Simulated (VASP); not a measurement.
# Atoms in BaTiO₃

BaTiO₃ in the tetragonal space group P4mm, a = 3.999 Å and c = 4.213 Å. This is the relaxed structure, by PBE in VASP.

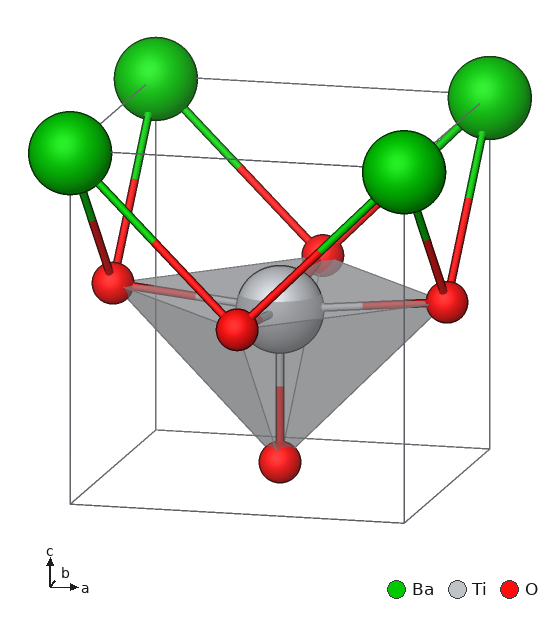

The Ti atoms sit inside the shaded polyhedra. The frame is the conventional cell.

Around each Ba lie twelve O, at the corners of a distorted cuboctahedron, eight at 2.82–2.84 Å and four at 2.99 Å. Around each Ti lie five O, at the corners of a distorted square pyramid, one at 1.82 Å and four at 2.01 Å. The BaO₁₂ cuboctahedra share faces and corners with one another. The TiO₅ square pyramids share corners with one another. The bonds link all atoms into one three-dimensional net.

With 1 formula unit in a cell of 67.4 Å³ the density is 5.75 g/cm³.

Cost of the run (VASP, cell relaxation, PBE, BaTiO3, 5 atoms, k-mesh 6×6×6, cutoff 520 eV): 77 s of wall time on 8 MPI ranks of Intel Xeon 6975P-C (Granite Rapids), shared host.
